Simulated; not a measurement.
A structure file:

```
Pt S
1.0
     3.54320    0.00000    0.00000
    -1.77160    3.06850    0.00000
     0.00000    0.00000    5.29074
Pt S
1 2
Direct
  0.00000 0.00000 0.00000
  0.33333 0.66667 0.25000
  0.66667 0.33333 0.75000
```

Say what kind of structure these coordinates give.

It has the composition PtS₂. Space group: P-3m1 (No. 164). Lattice: primitive hexagonal. The arrangement is known as cadmium iodide (CdI₂, 1T) type. Content of the cell: 1 Pt, 2 S (Z = 1). Each Pt atom is coordinated by six S in an octahedral arrangement at 2.44 Å. The coordination shell of S holds three Pt in a trigonal pyramidal arrangement at 2.44 Å. The bonds build PtS2 layers parallel to (001).

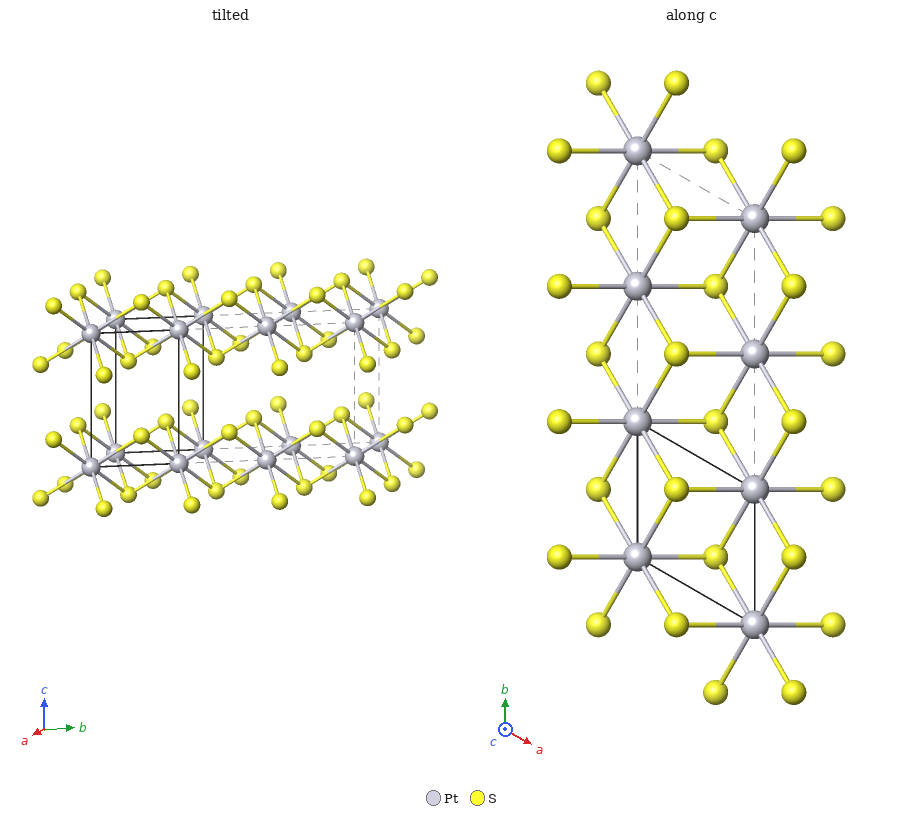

The structure above is drawn in ball-and-stick style and viewed slightly off an axis and along the c axis. 1×3×1 cells are drawn; the solid outline is the conventional unit cell. Some neighbours outside the box are added. Colours: platinum light grey, sulfur yellow.

The model was built from a structure as deposited in the Crystallography Open Database. The cell was then strained or its atoms displaced on purpose. It was run through an electronic-structure code as a DFT input.

At this level of theory the cell isn't at rest (stretched, at -10 GPa and forces up to 1.4 eV/Å), so its distances can differ from those at equilibrium, the more so the softer the solid.

Timing: the LDA single point behind this (3 atoms in its input) took 6.9 s on one thread (processor not recorded). The program was a development build.
